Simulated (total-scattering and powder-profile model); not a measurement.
# ScBe₁₃: how vibrations blur the distances

ScBe₁₃ (space group Fm3̄c, No. 226), a = 10.046 Å (computed by DFT). G(r) was computed for X-rays from the same positions with three strengths of thermal motion, and cut at Q = 27 Å⁻¹.

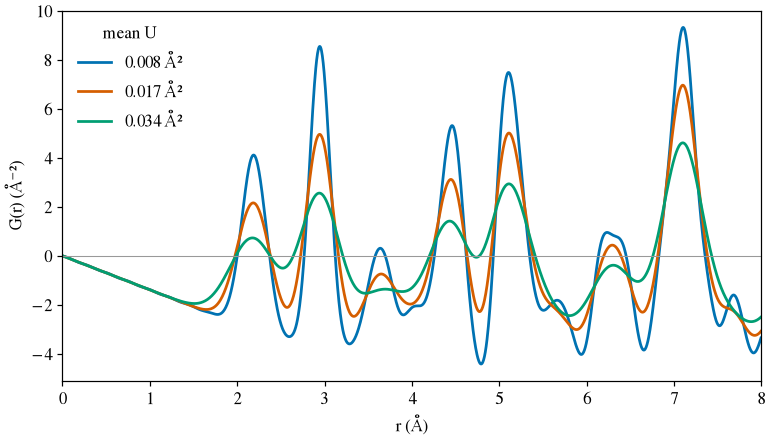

The highest peak shown, at 7.10 Å, sinks from 9.3 to 4.6 Å⁻² as the mean square displacement of the atoms (along one direction) goes from 0.008 to 0.034 Å². A pair's distance spreads by the displacements of both atoms, so its peak has the variance Uᵢ + Uⱼ; the number of pairs, and with it the area, stays. In this model the atoms move independently. Real neighbours move partly together, which keeps the first peaks sharper. Whether ScBe₁₃ takes this structure at room conditions isn't tested here.
